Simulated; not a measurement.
# SnO2 (P4_2/mnm):Bi_Sn, thermodynamic levels from a 72-atom cell

Charge states of Bi_Sn in SnO2 (P4_2/mnm), set against the band edges. Model: a cell of 72 host atoms with 1 Sn taken out and 1 Bi put in.

Program: an electronic-structure code. Level of theory: place-levels on r2SCAN runs: charge-transition levels and formation energies with image-charge correction and potential alignment at the atomic sites; PAW set soft_1. Results are calculated unless marked as measured.

The experiments to compare with:

For SnO2, rutile (undoped SnO2, literature value), “Effect of Cu F Co-doping on the Properties of AgSnO2 Contact” (2019, pmc:6679235) quotes earlier work: band gap (band gap of intrinsic SnO2, quoted experimental value) 3.6 eV [Literature value cited in passing in the theory part; measurement method, temperature and …].

Report form: the programs' logs are mostly left out.

**1. The structure**

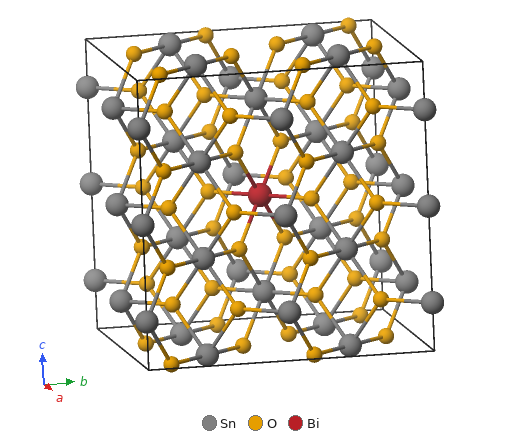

The starting structure, seen slightly off an axis (tin grey, oxygen orange, bismuth red). Some periodic images of atoms are drawn too.

The cell holds 72 atoms: 23 Sn, 48 O and 1 Bi. Its edges and angles: a = 9.516 Å, b = 9.516 Å, c = 9.602 Å, α = 90.0°, β = 90.0°, γ = 90.0°. It derives from SnO2 (space group P4_2/mnm). Nearest the centre at fractional (0.500, 0.500, 0.667): Bi68 at 0.00 Å, O71 at 2.06 Å, O18 at 2.06 Å, O28 at 2.07 Å, O45 at 2.07 Å, O34 at 2.07 Å, O51 at 2.07 Å, Sn62 at 3.20 Å.

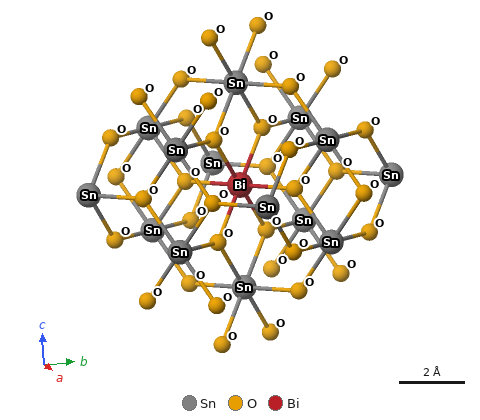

The atoms within 5 Å of the centre.

Screening for the image-charge correction: ε∞ = (4.60, 4.60, 4.91), ε0 = (13.48, 13.48, 10.42), from a response run on this crystal (DFPT, PBEsol) at that run's own cell.

The cell's shortest repeat is 9.5 Å.

**2. What was run first**

Levels follow from differences of total energies between charge states, each relaxed by itself.

Random displacements of about 0.05 Å break the site symmetry at the start, so that the relaxation can reach a distorted minimum if there is one. Forces are taken at one point at (¼, ¼, ¼). The cell holds 1 electron more than the neutral one, with a uniform background that keeps it neutral on the whole.

The sampling was tested on the host first: at the k-points planned (1x1x1 shifted 0.25 0.25 0.25) its energy lies 0.000 eV an atom from the dense-mesh value, under the bound of 0.02 eV set for this test; that bounds the host's error, not the defect's.

One state's input; the others differ in charge, spin, start and seed, and in occupations where the table says so.

qm1.relax/input.yaml reads:

```yaml
crystal:
  lattice:
    - [4.75775154, 0.0, 0.0]
    - [0.0, 4.75775154, 0.0]
    - [0.0, 0.0, 3.20068146]
  atoms:
    - { symbol: Sn, position: [0.5, 0.5, 0.5] }
    - { symbol: Sn, position: [0.0, 0.0, 0.0] }
    - { symbol: O, position: [0.19405723, 0.80594277, 0.5] }
    - { symbol: O, position: [0.80594277, 0.19405723, 0.5] }
    - { symbol: O, position: [0.30594277, 0.30594277, 0.0] }
    - { symbol: O, position: [0.69405723, 0.69405723, 0.0] }
  supercell: [2, 2, 3]
  defects: [{ substitution: { at: 67, symbol: Bi } }]
total_charge: -1
basis:
  ecutwfc: 500
  xc_grid: 2
hamiltonian:
  xc: r2scan
  pseudopotentials: { kind: paw, paw: { folder: soft_1 } }
kpoints:
  mp_grid: { grid: [1, 1, 1], shift: [0.25, 0.25, 0.25] }
scf:
  occupations: { method: fixed }
  max_iter: 80
output:
  forces: true
  charged_corrections: { epsilon: [4.6, 4.6, 4.91], static_epsilon: [13.48, 13.48, 10.42] }
relax:
  f_tol: 0.02
  max_steps: 80
  random_displacement: { amplitude: 0.05, seed: 4189 }
checkpoint:
  write: "../qm1.relax.run"
  compress: false
  write_wavefunctions: true
  write_every: 100000
```

Run with:

```bash
$ dft run input.yaml --threads 4 --pin off --max-ram 15073MiB --backend cpu --events-out ev --progress --plain --runs-dir out
```

Defect states can disperse in a cell of this size, so the energy is taken again at a 2×2×2 shifted mesh, on the relaxed structure.

The run of this state that the levels use, under r2SCAN:

qm1.point/input.yaml reads:

```yaml
crystal:
  checkpoint: "../qm1.relax.run"
  host: checkpoint
total_charge: -1
basis:
  ecutwfc: 500
  xc_grid: 2
hamiltonian:
  xc: r2scan
  pseudopotentials: { kind: paw, paw: { folder: soft_1 } }
kpoints:
  mp_grid: { grid: [2, 2, 2], shift: [0.5, 0.5, 0.5] }
scf:
  occupations: { method: fermi_dirac, width: 0.01 }
  max_iter: 80
output:
  forces: true
  eigenvalues: true
  charged_corrections:
    epsilon: [4.6, 4.6, 4.91]
    static_epsilon: [13.48, 13.48, 10.42]
    defect_position: [0.5, 0.5, 0.666667]
  eigenstates: { localisation: true }
  populations: true
  band_densities: [{ bands: [v1, v1] }, { bands: [c1, c1] }]
  write_density: true
  write_potential: true
  volumetric_format: npy
  elf: true
checkpoint:
  read: "../qm1.relax.run"
  write: "../qm1.point.run"
  compress: false
  write_wavefunctions: false
  write_every: 100000
```

Relaxations under r2SCAN at one point at (¼, ¼, ¼); times on 4 threads of Arm Neoverse V1, shared host:

```
charge  moment (μB)  occupations    outcome  steps  largest displacement against the far atoms (Å)     time
    −1            0        fixed  converged      6                                            0.21  3.1 min
     0            1        fixed  converged      5                                            0.12  6.3 min
    +1            0        fixed  converged      5                                            0.04  2.9 min
    +1            2        fixed  converged      5                                            0.13  5.9 min
```

Single points under r2SCAN at a 2×2×2 shifted mesh; times on 4 threads of Arm Neoverse V1, shared host:

```
charge  moment (μB)  occupations    outcome     time
    −1            0  fermi-dirac  converged  3.3 min
     0            1  fermi-dirac  converged  6.5 min
    +1            0  fermi-dirac  converged  2.9 min
    +1            2  fermi-dirac  converged  6.3 min
```

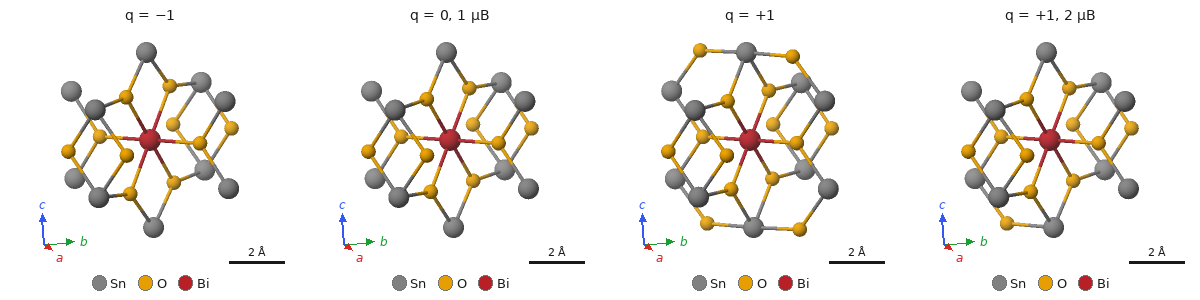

The structures near the centre after relaxation with r2SCAN, by charge.

Distances (Å) from Bi68 to the nearest atoms after relaxation with r2SCAN:

```
charge  moment (μB)      1.      2.      3.      4.      5.      6.
    −1            0  O 2.22  O 2.22  O 2.27  O 2.27  O 2.27  O 2.27
     0            1  O 2.16  O 2.16  O 2.19  O 2.19  O 2.19  O 2.19
    +1            0  O 2.08  O 2.08  O 2.09  O 2.09  O 2.09  O 2.09
    +1            2  O 2.16  O 2.16  O 2.19  O 2.19  O 2.19  O 2.19
```

**3. Levels against the band edges, r2SCAN**

A charged cell interacts with its images and the background, and its potential has another zero than the host's. place-levels removes the first by a point-charge model, screened by the static dielectric constant since the ions have relaxed around the charge, and the second by comparing potentials at atoms far from the defect.

The host is a run of the defect-free crystal in the same cutoffs, grids and k-points, so that basis and sampling errors cancel in part in the differences. The host is run in a cell of 6 atoms on a matching mesh. Its band edges are searched through the zone by a band path, so the gap is smaller than, or equal to, that on the mesh. Chemical potentials are energies per atom of Sn (alpha-Sn (diamond)) and Bi (A7 rhombohedral), run with the same functional and cutoff.

levels.point.yaml reads:

```yaml
host:
  run: host.point.run
states: [qm1.point.run, q0_M1.point.run, qp1.point.run, qp1_M2.point.run]
geometry_from:
  qm1.point.run: qm1.relax.run
  q0_M1.point.run: q0_M1.relax.run
  qp1.point.run: qp1.relax.run
  qp1_M2.point.run: qp1_M2.relax.run
  host.point.run: host.relax.run
chemical_potentials:
  Sn:
    energy: -6038.703821
    dataset: <sha256 of the dataset>
  Bi:
    energy: -12413.333252
    dataset: "<sha256 of the dataset>"
epsilon: [4.6, 4.6, 4.91]
static_epsilon: [13.48, 13.48, 10.42]
vertical:
  - { from: qm1.point.run, to: qm1.point_neutral.run }
  - { from: qp1.point.run, to: qp1.point_neutral.run }
  - { from: qp1_M2.point.run, to: qp1_M2.point_neutral.run }
```

Run with:

```bash
$ dft place-levels levels.point.yaml -- --threads 4 --pin off --max-ram 15073MiB
```

Wall time 0.5 s (4 threads of Arm Neoverse V1, shared host).

Levels between the charges placed, in eV above the valence top:

```
        gap (eV)  (+1/0)  (0/−1)
r2SCAN      1.80    1.54    1.77
```

Corrections by state:

```
charge  moment (μB)  image terms and alignment (eV)  band filling (eV)                                  ε used  over the lowest of its charge, as the program ranks them, band filling apart (eV)
    +1          0.0                           0.249                  -  principal values (10.42, 13.48, 13.48)                                                                              0.000
     0          1.0                           0.000                  -                                       -                                                                              0.000
    −1          0.0                           0.050                  -  principal values (10.42, 13.48, 13.48)                                                                              0.000
    +1          2.0                           0.184                  -  principal values (10.42, 13.48, 13.48)                                                                              1.781
```

The charged structures listed were also run neutral, and place-levels reads from each pair, by the potential or the spins, how wide the charge is by which they differ; that can be the carrier of either run.

```
charge  rms radius (Å)  spread where it is widest against the cell (Å)  wide from (Å)  reading
    +1             3.1                                            1.92           1.66     wide
    −1             2.4                                            1.61           1.66   narrow
```

The neutral runs of these pairs need not share the spin of the lowest neutral state, and very wide values only mean spread over the cell.

From the program's caveats on the states, each cut to its opening words:

- charge +1: it parts from the run at its places by a charge that spreads by about 1.9 Å along one vector (1.7 Å or more is wide), by its potential at epsilon [4.6, 4.6, [...]
- charge 0 (1 μB), +1 (2 μB): flagged: stability check not made
- charge +1 (2 μB): it parts from the run at its places by a charge that spreads by about 4.4 Å along one vector (1.6 Å or more is wide), by its potential at epsilon [4.6, 4.6, [...]
- charge +1 (2 μB): its moments are held at its close (magnetization.spin_locking), by a field of 0.747 eV a Bohr magneton, and its energy and levels are of the state that this [...]

The host's formation energy from the elements is -1.867 eV per atom; it sets how far the chemical potentials can move.

Limit set by the element alone; other compounds of these elements are not counted. Chemical potentials from the elements' reference states: O 0.00 eV, Sn -5.60 eV, Bi 0.00 eV. Formation energies (O-rich), with the Fermi level at the valence top and at the conduction bottom (gap 1.80 eV):

```
charge  at valence top (eV)  at conduction bottom (eV)  correction included (eV)
    +1                -3.78                      -1.98                      0.25
     0                -2.24                      -2.24                      0.00
    −1                -0.48                      -2.27                      0.05
```

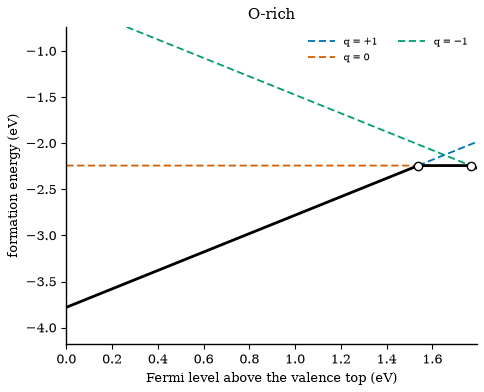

Formation energy against Fermi level; the thick line follows the lowest charge state and circles mark the transition levels.

Limit set by the element alone; other compounds of these elements are not counted. Chemical potentials from the elements' reference states: Sn 0.00 eV, O -2.80 eV, Bi 0.00 eV. Formation energies (Sn-rich), with the Fermi level at the valence top and at the conduction bottom (gap 1.80 eV):

```
charge  at valence top (eV)  at conduction bottom (eV)  correction included (eV)
    +1                 1.82                       3.62                      0.25
     0                 3.36                       3.36                      0.00
    −1                 5.13                       3.33                      0.05
```

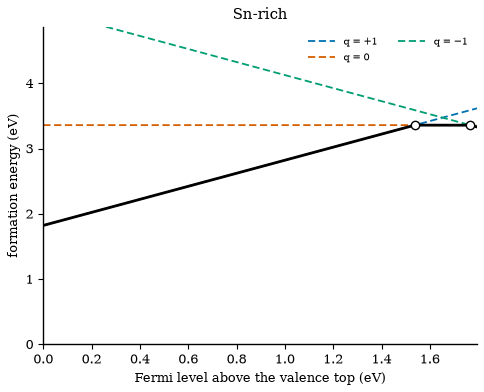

Formation energy against Fermi level; the thick line follows the lowest charge state and circles mark the transition levels.

**4. Effect of the sampling**

The relaxations' own energies give the levels at their sampling, for comparison.

levels.relax_mesh.yaml reads:

```yaml
host:
  run: host.relax.run
states: [qm1.relax.run, q0_M1.relax.run, qp1.relax.run, qp1_M2.relax.run]
chemical_potentials:
  Sn:
    energy: -6038.703821
    dataset: <sha256 of the dataset>
  Bi:
    energy: -12413.333252
    dataset: "<sha256 of the dataset>"
```

Run with:

```bash
$ dft place-levels levels.relax_mesh.yaml -- --threads 4 --pin off --max-ram 15073MiB
```

Elapsed: 0.15 s, on 4 threads.

Levels between neighbouring charges, in eV above the valence top:

```
                        gap (eV)  (+1/0)  (0/−1)
one point at (¼, ¼, ¼)      1.80    1.54    1.78
  a 2×2×2 shifted mesh      1.80    1.54    1.77
```

Going from one point at (¼, ¼, ¼) to a 2×2×2 shifted mesh moves the levels that carry no band-filling term by up to 0.01 eV and formation energies against the elements by up to 0.02 eV.

**5. What came out**

```yaml
gap_of_the_host: 1.80 eV (r2SCAN)
level_plus_1_over_0: 1.54 eV above the valence top
level_0_minus_1: 1.77 eV above the valence top
lowest_of_the_charges_placed_just_above_the_valence_top_0p02_ev: +1
lowest_of_the_charges_placed_just_below_the_conduction_bottom_0p02_ev: −1
lowest_formation_energy_at_mid_gap_of_the_charges_run_o_rich: -2.88 eV
lowest_formation_energy_at_mid_gap_of_the_charges_run_sn_rich: 2.72 eV
```

In words: Of the charges placed (−1, 0 and +1), the lowest changes at 1.54 eV (+1/0) and 1.77 eV (0/−1) above the valence top, in a gap of 1.80 eV. (0/−1) lies nearer to a band edge than the share of the finite-size correction in it (0.05 eV), and that correction holds for a localised charge alone. (0/−1) lies 0.03 eV from a band edge, less than the doubt on such levels. Charges above +1 and below −1 were not placed, so these runs say nothing of levels that involve them. States placed: +1 at 0 μB and 2 μB; 0 at 1 μB; −1 at 0 μB. Other spin states or structures, where not listed, weren't placed. Bi is taken at its element; compounds, which aren't counted here, bound the chemical potentials and would shift these formation energies. The lowest formation energy (O-rich) is negative across the gap, so the defect would form by itself: these chemical potentials lie beyond what competing compounds allow, or the host is unstable against it. Going from one point at (¼, ¼, ¼) to a 2×2×2 shifted mesh moves the levels that carry no band-filling term by up to 0.01 eV and formation energies against the elements by up to 0.02 eV. Keep in mind: r2SCAN makes the gap too small and tends to spread out bound carriers; where a gas molecule sets a chemical potential or the host's formation energy, its binding is uncorrected; spin–orbit coupling, which can matter with heavy atoms, is left out.

Comparison with the measured values:

```
                             quantity  measured           r2SCAN
band gap (least gap of the host) (eV)       3.6  1.80 (-1.80 eV)
```

Measured values from pmc:6679235 (2019).

Verdict: The band gap is off by -1.80 eV. Local and semilocal functionals usually give gaps below the measured ones. Spin-orbit coupling, left out here, can change the gap with such heavy elements. Zero-point and thermal motion shift the measured gap.

[Logs are printed without paths, hosts, clocks, repeated set-up lines and the standing remarks that a program may print on its own settings, such as how far it seeks lower states.]

[Hosts, paths, dates, database ids (printed as entryN), source tags and the programs' standing remarks are cut or masked in the printed files.]

[Where a table of states has a column of steps, it counts the stored structures, which are thinned; the runs took as many ionic steps or more.]

[A defect's name tells the site on which it was built; relaxed atoms can leave that site.]

[For some hosts the program warned that the k-mesh of the response run may be too coarse for force constants and the static dielectric constant; such warnings are not shown here.]
